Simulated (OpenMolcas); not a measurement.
**Ce³⁺ among point charges: CASSCF and CASPT2 levels and susceptibility**

How does a field of 6 point charges split the states of Ce³⁺, and what χT follows?

Program: OpenMolcas 26.06. Level of theory: state-averaged CASSCF and CASPT2, spin-orbit coupling by RASSI with atomic mean-field integrals. These are calculated values, not measurements, unless marked.

## Step 1: The atom as given

```
Species                           : Ce³⁺ (cerium, Z = 58, 55 electrons)
Basis                             : ANO-RCC-VDZP [7s6p4d2f1g], 68 functions
Scalar Hamiltonian                : DKH2, point nucleus
Inactive shells                   : 1s 2s 2p 3s 3p 3d 4s 4p 4d 5s 5p
Active space                      : 1 electron in 7 orbitals (4f)
Some configurations of this space : 4f
Orbitals                          : optimised for the highest spin of each parity, averaged over all roots
```

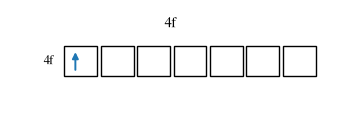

Outer shells as boxes.

The ion sits among 6 point charges of -0.5 e arranged as a trigonal antiprism (D3d), 3.08 Å from the ion, with a polar angle of 65.7° against the regular 54.74°.

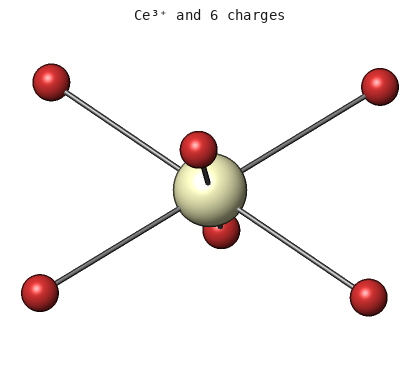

The ion and the point charges (red).

Each step is its own input file, run in one work folder so that later steps find the files of earlier ones. Labels, J, g values, rates, χT and fits are worked out afterwards by a script from the matrices that RASSI stores. The input lists half of the charges; inversion (Group=XYZ) makes the rest.

## Step 2: GATEWAY and SEWARD: basis and integrals

Contents of a.inp:

```
&GATEWAY
Coord
1

Ce 0.0 0.0 0.0
Basis=ANO-RCC-VDZP
Group=XYZ
NoMove
AngMom=0.0 0.0 0.0
AMFI
XField
3 Angstrom 0
0.000000 2.806740 1.268310 -0.500000
2.430708 -1.403370 1.268310 -0.500000
2.430708 1.403370 -1.268310 -0.500000
&SEWARD
```

Started as:

```
> OMP_NUM_THREADS=1 MOLCAS_MEM=2252 MOLCAS_PROJECT=a pymolcas a.inp > a.log
```

Log:

```text
Basis set label: CE.ANO-RCC...7S6P4D2F1G.

      Electronic valence basis set:
      ------------------
      Associated Effective Charge  58.000000 au
      Associated Actual Charge     58.000000 au
      Nuclear Model: Point charge

      Shell  nPrim  nBasis  Cartesian Spherical Contaminant
         s      25       7        X
         p      22       6        X
         d      15       4                 X
         f      11       2                 X
         g       4       1                 X
                  Relativistic Douglas-Kroll-Hess integrals:
                    - DKH order of Hamiltonian: 2
                    - DKH order of Properties : 0
                  Atomic mean-field integrals
```

## Step 3: CASSCF: doublets of odd parity, 7 roots

Contents of a.inp:

```
&RASSCF
FileOrb=start.orb
Symmetry=2
Spin=2
nActEl=1 0 0
Inactive=15 12
Ras2=0 7
CIRoot=7 7 1
SDav=7
CIMx=300
Iter=120 100
PrWF=0.3
OrbListing=Nothing
MaxOrb=0
>>> COPY $Project.JobIph JOB001
```

start.orb holds the contracted functions of the basis, ordered by shell, or the orbitals of the step before.

Log, cut to the lines that bear on the results:

```text
[...]
      Number of active orbitals                  7
[...]
      Spin quantum number                      0.5
[...]
      Active orbitals                            0   7
[...]
      Number of CSFs                             7
      Number of root(s) required                 7
[...]
      Convergence after  8 iterations
[...]
      Natural orbitals and occupation numbers for root  1
      sym 2:   0.000000   0.000000   0.000000   1.000000   0.000000   0.000000  -0.000000
      Natural orbitals and occupation numbers for root  2
      sym 2:   0.000000  -0.000000  -0.000000   0.000000   1.000000  -0.000000   0.000000
      Natural orbitals and occupation numbers for root  3
      sym 2:   0.000000  -0.000000   1.000000  -0.000000  -0.000000  -0.000000   0.000000
::    RASSCF root number  1 Total energy:  -8853.59622183
::    RASSCF root number  2 Total energy:  -8853.59599730
::    RASSCF root number  3 Total energy:  -8853.59599730
::    RASSCF root number  4 Total energy:  -8853.59532150
::    RASSCF root number  5 Total energy:  -8853.59532150
::    RASSCF root number  6 Total energy:  -8853.59449427
::    RASSCF root number  7 Total energy:  -8853.59437820
```

## Step 4: State interaction with spin-orbit coupling

Contents of a.inp:

```
&RASSI
NrOfJobIphs=1 7
1 2 3 4 5 6 7
IphNames
JOB001
EJob
SpinOrbit
DIPRint=1.0
SOCoupling=1000.0
Subsets=2
Property=9
'ANGMOM' 1 'ANGMOM' 2 'ANGMOM' 3 'MLTPL  1' 1 'MLTPL  1' 2 'MLTPL  1' 3
'AMFI' 1 'AMFI' 2 'AMFI' 3
SOProperty=3
'ANGMOM' 1 'ANGMOM' 2 'ANGMOM' 3
```

Log, cut to the lines that bear on the results:

```text
SPIN-FREE ENERGIES:
  (Shifted by EMIN (a.u.) =      -8853.5962218273)
 SF State       Relative EMIN(au)   Rel lowest level(eV)    D:o, cm**(-1)      L_eff
     1             0.0000000000        0.0000000000              0.0000         3.0
     2             0.0002245225        0.0061095697             49.2770         3.0
     3             0.0002245225        0.0061095697             49.2770         3.0
     4             0.0009003279        0.0244991708            197.5991         3.0
     5             0.0009003279        0.0244991708            197.5991         3.0
     6             0.0017275569        0.0470092179            379.1549         3.0
     7             0.0018436230        0.0501675368            404.6285         3.0
     Dipole printing threshold changed to   1.00000000E+00
Eigenvalues of complex Hamiltonian:
   -----------------------------------
  (Shifted by EMIN (a.u.) =      -8853.5962218273)
 SO State       Relative EMIN(au)   Rel lowest level(eV)    D:o, cm**(-1)     J-value
     1            -0.0061763566        0.0000000000              0.0000         2.4
     2            -0.0061763566        0.0000000000              0.0000         2.4
     3            -0.0056258017        0.0149813637            120.8328         2.1
     4            -0.0056258017        0.0149813637            120.8328         2.1
     5            -0.0046909722        0.0404193691            326.0042         1.2
     6            -0.0046909722        0.0404193691            326.0042         1.2
     7             0.0048369455        0.2996872194           2417.1404         3.4
     8             0.0048369455        0.2996872194           2417.1404         3.4
     9             0.0051677793        0.3086896645           2489.7501         3.2
    10             0.0051677793        0.3086896645           2489.7501         3.2
    11             0.0057802291        0.3253552721           2624.1672         2.6
[...]
```

These steps: 1.8 s of run time, 1 thread, shared host.

States without spin-orbit coupling:

```csv
state,degeneracy,E (cm-1),free-ion L (%)
2A2,1,0,F (100)
2E,2,49,F (100)
2E,2,198,F (100)
2A1,1,379,F (100)
2A2,1,405,F (100)
```

With spin-orbit coupling:

```
E (cm-1)  Degeneracy  Label  2S+1     J  abs mJ (%)               g
     0.0           2   E1/2     2  2.50    1/2 (99)  0.83 2.53 2.53
   120.8           2   E3/2     2  2.50   3/2 (100)  0.00 0.00 2.62
   326.0           2   E1/2     2  2.50    5/2 (99)  0.03 0.03 4.28
    2417           2   E1/2     2  3.50    1/2 (98)  1.09 4.52 4.52
    2490           2   E3/2     2  3.50   3/2 (100)  0.00 0.00 3.38
    2624           2   E1/2     2  3.50    5/2 (99)  0.21 0.21 5.56
    2789           2   E1/2     2  3.50    7/2 (99)  0.25 0.25 7.92
```

Principal g values are given for doublets only; a zero marks a field direction without first-order Zeeman splitting.

Powder χT (cm³ K/mol): 0.43 at 2 K, 0.44 at 5 K, 0.47 at 10 K, 0.51 at 20 K, 0.62 at 50 K, 0.71 at 100 K, 0.75 at 150 K, 0.77 at 200 K, 0.79 at 250 K, 0.80 at 300 K.

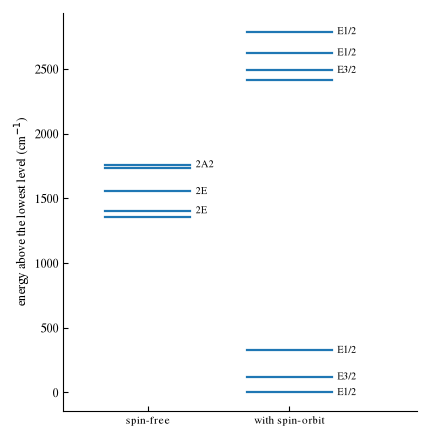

The states in the field without (left) and with (right) spin-orbit coupling.

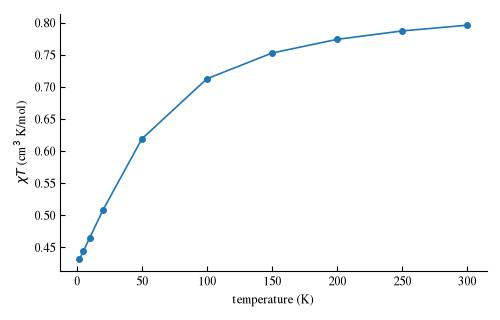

χT against temperature.

Orbitals of the lowest block (energies include the constant potential of the surroundings):

```csv
shell,space,energy (hartree),mean occupation,⟨r²⟩ (bohr²)
1s,inactive,-1492.5276,2.000,0.000786
2s,inactive,-243.3836,2.000,0.0130
2p,inactive,-218.1135,6.000,0.0104
3s,inactive,-54.3973,2.000,0.0879
3p,inactive,-46.1326,6.000,0.0879
3d,inactive,-34.2397,10.000,0.0753
4s,inactive,-12.0150,2.000,0.457
4p,inactive,-9.2039,6.000,0.515
4d,inactive,-5.0001,10.000,0.643
4f,RAS2,,1.000,1.32
5s,inactive,-2.1973,2.000,2.60
5p,inactive,-1.3865,6.000,3.36
```

## Step 5: CASPT2: IPEA 0.25, imaginary shift 0.1 (closed shells correlated: 5s 5p)

Contents of a.inp:

```
>>> COPY JOB001 $Project.JobIph
&CASPT2
Multistate=7 1 2 3 4 5 6 7
NoMult
Frozen=14 9
IPEA=0.25
Imaginary=0.1
MaxIter=60
WThr=0.0 0.3 0.05
PrWF=0.5
NoMix
```

Started as:

```
> OMP_NUM_THREADS=1 MOLCAS_MEM=2252 MOLCAS_PROJECT=a pymolcas a.inp > a.log
```

Log:

```text
Orbital specifications:
      -----------------------

      Symmetry species                           1   2
                                                ag  au
      Frozen orbitals                           14   9
      Inactive orbitals                          1   3
      Active orbitals                            0   7
      Secondary orbitals                        21  13
      Deleted orbitals                           0   0
      Number of basis functions                 36  32
Type of calculation                        SS-CASPT2
      Fock operator                              state-specific
      IPEA shift                                 0.25
      Real shift                                 0.00
      Imaginary shift                            0.10
      The input orbitals will be transformed to quasi-canonical
Reference energy:       -8853.5962218273
      E2 (Non-variational):      -0.1700818067
      Shift correction:          -0.0001744241
      E2 (Variational):          -0.1702562308
      Total energy:           -8853.7664780581
      Residual norm:              0.0000005191
      Reference weight:           0.94991
      Contributions to the CASPT2 correlation energy
      Active & Virtual Only:          0.0000000003
      One Inactive Excited:          -0.0252369490
      Two Inactive Excited:          -0.1448448580
Reference energy:       -8853.5959973048
      E2 (Non-variational):      -0.1706434545
      Shift correction:          -0.0001774920
      E2 (Variational):          -0.1708209465
      Total energy:           -8853.7668182513
      Residual norm:              0.0000005764
      Reference weight:           0.94950
      Contributions to the CASPT2 correlation energy
      Active & Virtual Only:          0.0000000003
      One Inactive Excited:          -0.0258094213
      Two Inactive Excited:          -0.1448340336
::    CASPT2 Root  1     Total energy:  -8853.76647806
::    CASPT2 Root  2     Total energy:  -8853.76681825
::    CASPT2 Root  3     Total energy:  -8853.76681893
::    CASPT2 Root  4     Total energy:  -8853.76585615
::    CASPT2 Root  5     Total energy:  -8853.76585447
::    CASPT2 Root  6     Total energy:  -8853.76422896
::    CASPT2 Root  7     Total energy:  -8853.76442014
```

Time for this run: 1.3 s (1 thread, shared host).

SS-CASPT2: lowest energy less the reference's lowest, -0.1706 hartree; reference weights 0.950.

Spin-free states, with their symmetry labels:

```csv
state,degeneracy,E (cm-1),free-ion L (%)
2E,2,0,F (100)
2A2,1,75,F (100)
2E,2,211,F (100)
2A2,1,526,F (100)
2A1,1,568,F (100)
```

With spin-orbit coupling:

| E (cm-1) | Degeneracy | Label | 2S+1 | J | abs mJ (%) | g |
| --- | --- | --- | --- | --- | --- | --- |
| 0 | 2 | E1/2 | 2 | 2.50 | 1/2 (99) | 0.79 2.56 2.56 |
| 110 | 2 | E3/2 | 2 | 2.50 | 3/2 (100) | 0.00 0.00 2.64 |
| 450 | 2 | E1/2 | 2 | 2.50 | 5/2 (99) | 0.00 0.00 4.33 |
| 2430 | 2 | E1/2 | 2 | 3.50 | 1/2 (97) | 1.07 4.53 4.53 |
| 2460 | 2 | E3/2 | 2 | 3.50 | 3/2 (100) | 0.00 0.00 3.36 |
| 2660 | 2 | E1/2 | 2 | 3.50 | 5/2 (98) | 0.22 0.22 5.48 |
| 2940 | 2 | E1/2 | 2 | 3.50 | 7/2 (99) | 0.18 0.18 7.95 |

Powder χT (cm³ K/mol): 0.44 at 2 K, 0.45 at 5 K, 0.48 at 10 K, 0.52 at 20 K, 0.63 at 50 K, 0.71 at 100 K, 0.74 at 150 K, 0.76 at 200 K, 0.78 at 250 K, 0.79 at 300 K.

## Step 6: The methods side by side

A. CASSCF
B. SS-CASPT2, IPEA 0.25, imaginary shift 0.1 (closed shells correlated: 5s 5p)

```csv
method,ground state,first state of that spin (cm-1),first gap with spin-orbit (cm-1),χT at 300 K
A,2A2,2E 49.28,120.8,0.80
B,2E,2A2 74.74,109.8,0.79
```

## Step 7: Outcome

| quantity | value |
| --- | --- |
| method | SS-CASPT2, IPEA 0.25, imaginary shift 0.1 (closed shells correlated: 5s 5p) |
| spin-free ground state | 2E, 2-fold in its orbital part |
| first state of the same spin within the active space | 2A2 at 74.7 cm⁻¹ |
| lowest level | 2-fold E1/2, g = 0.79, 2.56, 2.56 |
| next level | 109.8 cm⁻¹ |
| χT at 300 K | 0.79 cm³ K/mol |
| effective moment at 300 K | 2.51 μB |

Cost by method:

```csv
method,time of its own steps,time with the reference
A. CASSCF,1.8 s,1.8 s
"B. SS-CASPT2, IPEA 0.25, imaginary shift 0.1, +5s 5p",1.3 s,3.1 s
```

Times are of one thread on a shared host.

What this shows: The spin-free ground state (2E) comes to 100 % from free-ion F terms and keeps the highest spin of the shell. This is an electrostatic model: the charges have no orbitals.

Cost: of two timed runs behind this, the shorter took 1.3 s of wall time and the longer 1.8 s, on one thread (processor not recorded).
